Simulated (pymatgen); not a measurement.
# X-ray and neutron powder patterns of LiHg₃

LiHg₃ (space group I4/mmm, No. 139), with a = 4.569 Å and c = 8.443 Å (computed by DFT). The two patterns below are simulations from the same structure, for X-rays of 0.3542 Å and neutrons of 1.594 Å (without magnetic scattering). The axis Q = 4π sin θ/λ doesn’t depend on the wavelength, so lines of the same planes stand at the same place.

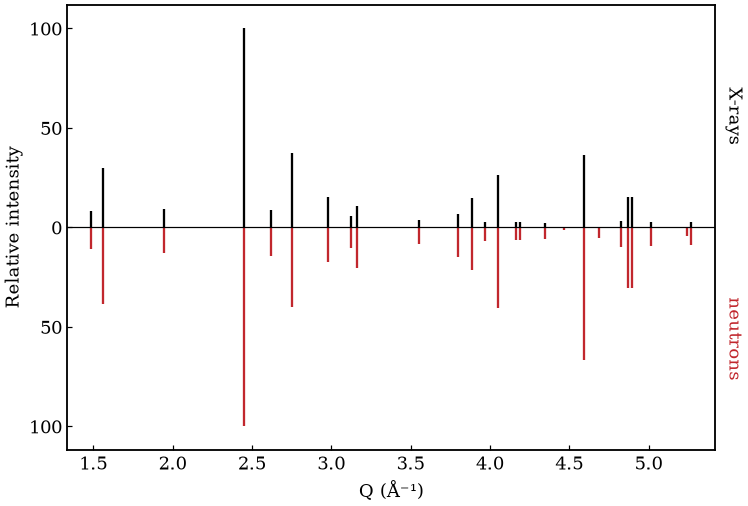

(112), at d = 2.566 Å, is the strongest line with both in the range shown. (312) goes from 37 % with X-rays to 66 % with neutrons. X-rays scatter from electrons, so Hg with 80 of them outweighs Li with 3, and the atoms' scattering falls off towards high Q. Neutrons scatter from nuclei, without such a fall-off, and with scattering lengths that have nothing to do with the number of electrons: 12.7 fm for Hg and −1.9 fm for Li. The negative sign of Li means a phase opposite to that of the other nuclei. Both patterns are scaled to their strongest line in the range shown; lines under about 2 % are missing. The run says nothing on whether this crystal structure is the stable one.

Measured cost of the runs behind these results (pymatgen, LiHg3), all on 1 thread of Arm Neoverse V2, shared host:

| run | wall time |
| --- | --- |
| X-ray powder pattern | 1.5 s |
| neutron powder pattern | 1.3 s |
